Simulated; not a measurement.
# CH₅NOSi: one molecule under many settings

Aim: run CH₅NOSi under a spread of inputs, and see what each costs and gives.

Computed with an electronic-structure code, Gaussian basis. Level: the settings change from run to run.

**1. The relaxed structure**

The structure was relaxed beforehand with PBE0-D4 in a triple-zeta def2 set.

SMILES `N=C[SiH2]O`, 9 atoms, charge 0, spin multiplicity 1.

Atoms are counted from 1 here; the program's logs count them from 0.

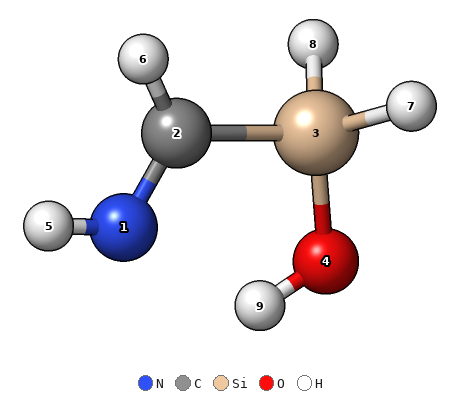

The geometry (nitrogen blue, carbon grey, silicon light orange, oxygen red, hydrogen white); atoms are numbered from 1 in the order of the file.

**2. B97M-V/def2-SVP**

Options: coordinates scaled by 0.96, the search for lower states set to off.

File in.yaml:

```yaml
crystal:
  periodic: [false, false, false]
  atoms:
    - {symbol: N, position_ang: [-0.854265, 0.774176, -0.973495]}
    - {symbol: C, position_ang: [0.288380, 0.677985, -0.555761]}
    - {symbol: Si, position_ang: [0.512104, -0.611490, 0.705806]}
    - {symbol: O, position_ang: [-0.916759, -1.241138, 0.878907]}
    - {symbol: H, position_ang: [-0.956516, 1.474012, -1.652535]}
    - {symbol: H, position_ang: [1.068317, 1.296303, -0.905396]}
    - {symbol: H, position_ang: [0.991991, -0.028619, 1.916952]}
    - {symbol: H, position_ang: [1.469850, -1.569874, 0.257408]}
    - {symbol: H, position_ang: [-1.518239, -0.815803, 0.311602]}
basis:
  gaussian: {orbitals: def2-SVP}
hamiltonian: {xc: {name: B97M-V}}
scf: {lower_state_search: off}
output: {forces: true}
```

Run with:

```
$ dft run in.yaml --threads 2 --pin off --events-out ev --progress --plain --max-ram 4352MiB
```

Standard output (excerpt; [...] marks lines left out):

```text
Functional definition: B97M-V
  name "B97M-V"
  cite "Mardirossian & Head-Gordon, J. Chem. Phys. 142, 074111 (2015) doi:10.1063/1.4907719"
  cite "Becke, J. Chem. Phys. 107, 8554 (1997) doi:10.1063/1.475007"
  cite "Vydrov & Van Voorhis, J. Chem. Phys. 133, 244103 (2010) doi:10.1063/1.3521275"
  # Of w^i u^j: cxij and so on, Table III.
[...]
  gx(w, u) = cx00 + cx01*u + cx02*u^2 + (cx10 + cx11*u)*w
  gss(w, u) = css00 + css02*u^2 + css10*w + (css32*w^3 + css42*w^4)*u^2
  gos(w, u) = cos00 + cos01*u + cos03*u^3 + cos10*w + cos32*w^3*u^2
[...]
      + integral(e_c_pw_mod_opposite_spin*gos(b97_w_opposite, b97_u_opposite)) + vv10(b, c)
[...]
959 factors; their error is unknown
[...]
mean field -12523.56846956 eV, -460.2326524768 hartree, gradient 2.4e-6 eV, S^2 0.000000; 0 other end points of the search recorded, 0 dependent functions left out
[...]
reference -12523.56851586 eV, -460.2326541781 hartree; 20, 20 occupied and 65, 65 virtual orbitals, 959 factors
Total energy: -12523.56851586 eV, -460.2326541781 hartree
Atom 0 at    -0.854265     0.774176    -0.973495 Å, force    -4.209487    -0.949473    -0.329159 eV/Å
Atom 1 at     0.288380     0.677985    -0.555761 Å, force     2.855999    -0.367737     1.162585 eV/Å
Atom 2 at     0.512104    -0.611490     0.705806 Å, force     1.906939     0.332628     0.240085 eV/Å
Atom 3 at    -0.916759    -1.241138     0.878907 Å, force    -1.570575    -2.261556     1.646060 eV/Å
Atom 4 at    -0.956516     1.474012    -1.652535 Å, force    -0.385448     1.470718    -1.475808 eV/Å
Atom 5 at     1.068317     1.296303    -0.905396 Å, force     1.526806     1.166163    -0.643807 eV/Å
Atom 6 at     0.991991    -0.028619     1.916952 Å, force     0.533598     0.556495     1.132103 eV/Å
Atom 7 at     1.469850    -1.569874     0.257408 Å, force     0.976449    -0.871092    -0.405322 eV/Å
Atom 8 at    -1.518239    -0.815803     0.311602 Å, force    -1.634282     0.923854    -1.326738 eV/Å
Dipole moment:     0.145108     0.436467    -0.363327 e Å
Checks for a lower state left out: stability, starts, cluster_reference, orbital_swaps, neighbouring_geometries, increment
```

Wall time 3.7 s (2 threads of Arm Neoverse V2, shared host).

Largest force 4.328 eV/Å, dipole 2.82 D.

**3. CAM-B3LYP/cc-pVDZ**

File in.yaml:

```yaml
crystal:
  periodic: [false, false, false]
  atoms:
    - {symbol: N, position_ang: [-0.889859, 0.806433, -1.014057]}
    - {symbol: C, position_ang: [0.300396, 0.706234, -0.578918]}
    - {symbol: Si, position_ang: [0.533441, -0.636969, 0.735215]}
    - {symbol: O, position_ang: [-0.954958, -1.292852, 0.915528]}
    - {symbol: H, position_ang: [-0.996371, 1.535429, -1.721391]}
    - {symbol: H, position_ang: [1.112831, 1.350315, -0.943121]}
    - {symbol: H, position_ang: [1.033324, -0.029812, 1.996825]}
    - {symbol: H, position_ang: [1.531093, -1.635285, 0.268134]}
    - {symbol: H, position_ang: [-1.581499, -0.849794, 0.324586]}
basis:
  gaussian: {orbitals: cc-pVDZ}
hamiltonian: {xc: {name: CAM-B3LYP}}
output: {forces: true}
```

Same command.

Standard output (excerpt; [...] marks lines left out):

```text
Functional definition: CAM-B3LYP
  name "CAM-B3LYP"
  cite "Yanai, Tew & Handy, Chem. Phys. Lett. 393, 51 (2004) doi:10.1016/j.cplett.2004.06.011"
  cite "Iikura, Tsuneda, Yanai & Hirao, J. Chem. Phys. 115, 3540 (2001) doi:10.1063/1.1383587"
  cite "Becke, Phys. Rev. A 38, 3098 (1988) doi:10.1103/PhysRevA.38.3098"
  cite "Lee, Yang & Parr, Phys. Rev. B 37, 785 (1988) doi:10.1103/PhysRevB.37.785"
  cite "Vosko, Wilk & Nusair, Can. J. Phys. 58, 1200 (1980) doi:10.1139/p80-159"
[...]
  # Exact exchange under (alpha + beta erf(omega r))/r, Becke's under what is left of 1/r.
[...]
795 factors; integrals over basis functions are off by at most 8.7e-4 eV
275 factors; integrals over basis functions are off by at most 1.2e-5 eV
[...]
mean field -12531.40126240 eV, -460.5205023043 hartree, gradient 8.1e-5 eV, S^2 0.000000; 0 other end points of the search recorded, 0 dependent functions left out
[...]
Total energy: -12531.40138176 eV, -460.5205066907 hartree
Atom 0 at    -0.889859     0.806433    -1.014057 Å, force    -0.386379    -0.312510     0.178558 eV/Å
Atom 1 at     0.300396     0.706234    -0.578918 Å, force     0.109273     0.021728     0.011860 eV/Å
Atom 2 at     0.533441    -0.636969     0.735215 Å, force     0.971487     0.334340    -0.030497 eV/Å
Atom 3 at    -0.954958    -1.292852     0.915528 Å, force    -0.887683    -0.568099     0.271997 eV/Å
Atom 4 at    -0.996371     1.535429    -1.721391 Å, force     0.015082     0.222841    -0.202336 eV/Å
Atom 5 at     1.112831     1.350315    -0.943121 Å, force     0.235586     0.169310    -0.089809 eV/Å
Atom 6 at     1.033324    -0.029812     1.996825 Å, force     0.034068     0.064927     0.113416 eV/Å
Atom 7 at     1.531093    -1.635285     0.268134 Å, force     0.082771    -0.091530    -0.055356 eV/Å
Atom 8 at    -1.581499    -0.849794     0.324586 Å, force    -0.174204     0.158993    -0.197834 eV/Å
Dipole moment:     0.210649     0.429217    -0.337724 e Å
```

It took 1.8 s on 2 threads of Arm Neoverse V2, shared host.

Largest force 1.088 eV/Å, dipole 2.81 D.

**4. r2SCAN0/aug-cc-pVDZ**

Options: a grid of angular degree 11, a point charge of -1.00 e beside it, the search for lower states set to full.

in.yaml: that of step 3 with these lines changed.

```diff
@@ -13,4 +13,5 @@
 basis:
-  gaussian: {orbitals: cc-pVDZ}
-hamiltonian: {xc: {name: CAM-B3LYP}}
+  gaussian: {orbitals: aug-cc-pVDZ, final_grid: {core_spheres: 5, valence_spheres: 4, degree: 11}, point_charges: [{charge: -1.00, position_ang: [4.819, 0.997, -0.937]}]}
+hamiltonian: {xc: {name: r2SCAN0}}
+scf: {lower_state_search: full}
 output: {forces: true}
```

The command is unchanged.

Standard output (excerpt; [...] marks lines left out):

```text
Functional definition: r2SCAN0
  name "r2SCAN0"
  cite "Bursch, Neugebauer, Ehlert & Grimme, J. Chem. Phys. 156, 134105 (2022) doi:10.1063/5.0086040"
  cite "Furness, Kaplan, Ning, Perdew & Sun, J. Phys. Chem. Lett. 11, 8208 (2020) doi:10.1021/acs.jpclett.0c02405"
  cite "Furness, Kaplan, Ning, Perdew & Sun, J. Phys. Chem. Lett. 11, 9248 (2020) doi:10.1021/acs.jpclett.0c03077"
  parent r2scan
[...]
1384 factors; integrals over basis functions are off by at most 7.0e-4 eV
[...]
mean field -12530.28559205 eV, -460.4795021750 hartree, gradient 4.1e-5 eV, S^2 0.000000; 0 other end points of the search recorded, 0 dependent functions left out
[...]
reference -12530.28561070 eV, -460.4795028606 hartree; 20, 20 occupied and 121, 121 virtual orbitals, 1384 factors
Total energy: -12530.28561070 eV, -460.4795028606 hartree
Atom 0 at    -0.889859     0.806433    -1.014057 Å, force    -0.464780    -0.017614    -0.095413 eV/Å
Atom 1 at     0.300396     0.706234    -0.578918 Å, force     0.250593     0.263841    -0.108427 eV/Å
Atom 2 at     0.533441    -0.636969     0.735215 Å, force     1.648006     0.569904    -0.280675 eV/Å
Atom 3 at    -0.954958    -1.292852     0.915528 Å, force    -1.535746    -0.541455     0.113400 eV/Å
Atom 4 at    -0.996371     1.535429    -1.721391 Å, force     0.084657    -0.074559     0.071218 eV/Å
Atom 5 at     1.112831     1.350315    -0.943121 Å, force     0.126367    -0.122151     0.082804 eV/Å
Atom 6 at     1.033324    -0.029812     1.996825 Å, force    -0.063215    -0.000450     0.105984 eV/Å
Atom 7 at     1.531093    -1.635285     0.268134 Å, force    -0.058520    -0.073014     0.035962 eV/Å
Atom 8 at    -1.581499    -0.849794     0.324586 Å, force     0.178150    -0.015516     0.063163 eV/Å
Dipole moment:     0.543485     0.477480    -0.353729 e Å
```

Wall time 3.4 s (2 threads of Arm Neoverse V2, shared host).

Largest force 1.766 eV/Å, dipole 3.87 D.

**5. revPBE0/def2-mTZVPP**

Set apart from the defaults: D3(BJ) with three-body dispersion.

in.yaml: that of step 4 with these lines changed.

```diff
@@ -13,5 +13,3 @@
 basis:
-  gaussian: {orbitals: aug-cc-pVDZ, final_grid: {core_spheres: 5, valence_spheres: 4, degree: 11}, point_charges: [{charge: -1.00, position_ang: [4.819, 0.997, -0.937]}]}
-hamiltonian: {xc: {name: r2SCAN0}}
-scf: {lower_state_search: full}
-output: {forces: true}
+  gaussian: {orbitals: def2-mTZVPP}
+hamiltonian: {xc: {name: revPBE0}, dispersion: d3bjatm}
```

Same command.

Standard output:

```text
Functional definition: revPBE0
  name "revPBE0"
  cite "Zhang & Yang, Phys. Rev. Lett. 80, 890 (1998) doi:10.1103/PhysRevLett.80.890"
  cite "Adamo & Barone, J. Chem. Phys. 110, 6158 (1999) doi:10.1063/1.478522"
  cite "Perdew, Burke & Ernzerhof, Phys. Rev. Lett. 77, 3865 (1996) doi:10.1103/PhysRevLett.77.3865"
  parameter a = 0.25
  parameter kappa = 1.245
  parameter beta = 0.06672455060314922
  exchange = (1 - a)*pbe_x(kappa = kappa, mu = beta*pi^2/3) + a*exact_x
  correlation = pbe_c(beta = beta)
1037 factors; their error is unknown
mean field evaluation 1: about -12524.2113 eV, gradient 6.4e1 eV
mean field evaluation 2: about -12514.8295 eV, gradient 9.3e1 eV
mean field evaluation 4: about -12531.4392 eV, gradient 5.3e0 eV
mean field evaluation 8: about -12531.5692 eV, gradient 1.8e-1 eV
mean field -12531.56923839 eV, -460.5266753082 hartree, gradient 3.3e-5 eV, S^2 0.000000; 0 other end points of the search recorded, 0 dependent functions left out
reference -12531.56927026 eV, -460.5266764793 hartree; 20, 20 occupied and 99, 99 virtual orbitals, 1037 factors
Total energy: -12531.94641642 eV, -460.5405363450 hartree
```

Run time: 1.6 s. Hardware: 2 threads of Arm Neoverse V2, shared host.

**6. PBE/ANO-RCC-VTZP**

in.yaml: that of step 5 with these lines changed.

```diff
@@ -13,3 +13,4 @@
 basis:
-  gaussian: {orbitals: def2-mTZVPP}
-hamiltonian: {xc: {name: revPBE0}, dispersion: d3bjatm}
+  gaussian: {orbitals: ANO-RCC-VTZP}
+hamiltonian: {xc: {name: PBE}}
+output: {forces: true}
```

Same command.

Standard output (excerpt; [...] marks lines left out):

```text
Functional definition: PBE
  name "PBE"
  cite "Perdew, Burke & Ernzerhof, Phys. Rev. Lett. 77, 3865 (1996) doi:10.1103/PhysRevLett.77.3865"
  parent pbe
[...]
1292 factors; their error is unknown
[...]
mean field -12545.75465624 eV, -461.0479797989 hartree, gradient 1.9e-5 eV, S^2 0.000000; 0 other end points of the search recorded, 0 dependent functions left out
[...]
reference -12545.75471726 eV, -461.0479820412 hartree; 20, 20 occupied and 174, 174 virtual orbitals, 1292 factors
Total energy: -12545.75471726 eV, -461.0479820412 hartree
Relativity: scalar
Atom 0 at    -0.889859     0.806433    -1.014057 Å, force    -0.708030    -0.175535    -0.041028 eV/Å
Atom 1 at     0.300396     0.706234    -0.578918 Å, force     0.548006    -0.043984     0.198980 eV/Å
Atom 2 at     0.533441    -0.636969     0.735215 Å, force     0.520486     0.218753    -0.053158 eV/Å
Atom 3 at    -0.954958    -1.292852     0.915528 Å, force    -0.367764    -0.540260     0.395677 eV/Å
Atom 4 at    -0.996371     1.535429    -1.721391 Å, force    -0.067244     0.253247    -0.254236 eV/Å
Atom 5 at     1.112831     1.350315    -0.943121 Å, force     0.201387     0.132964    -0.065873 eV/Å
Atom 6 at     1.033324    -0.029812     1.996825 Å, force     0.060118     0.057369     0.152634 eV/Å
Atom 7 at     1.531093    -1.635285     0.268134 Å, force     0.116107    -0.122686    -0.041477 eV/Å
Atom 8 at    -1.581499    -0.849794     0.324586 Å, force    -0.303065     0.220133    -0.291520 eV/Å
Dipole moment:     0.246372     0.411391    -0.310904 e Å
```

Run time: 6 s. Hardware: 2 threads of Arm Neoverse V2, shared host.

Largest force 0.764 eV/Å, dipole 2.74 D.

(Continued in part 2 of 2.)
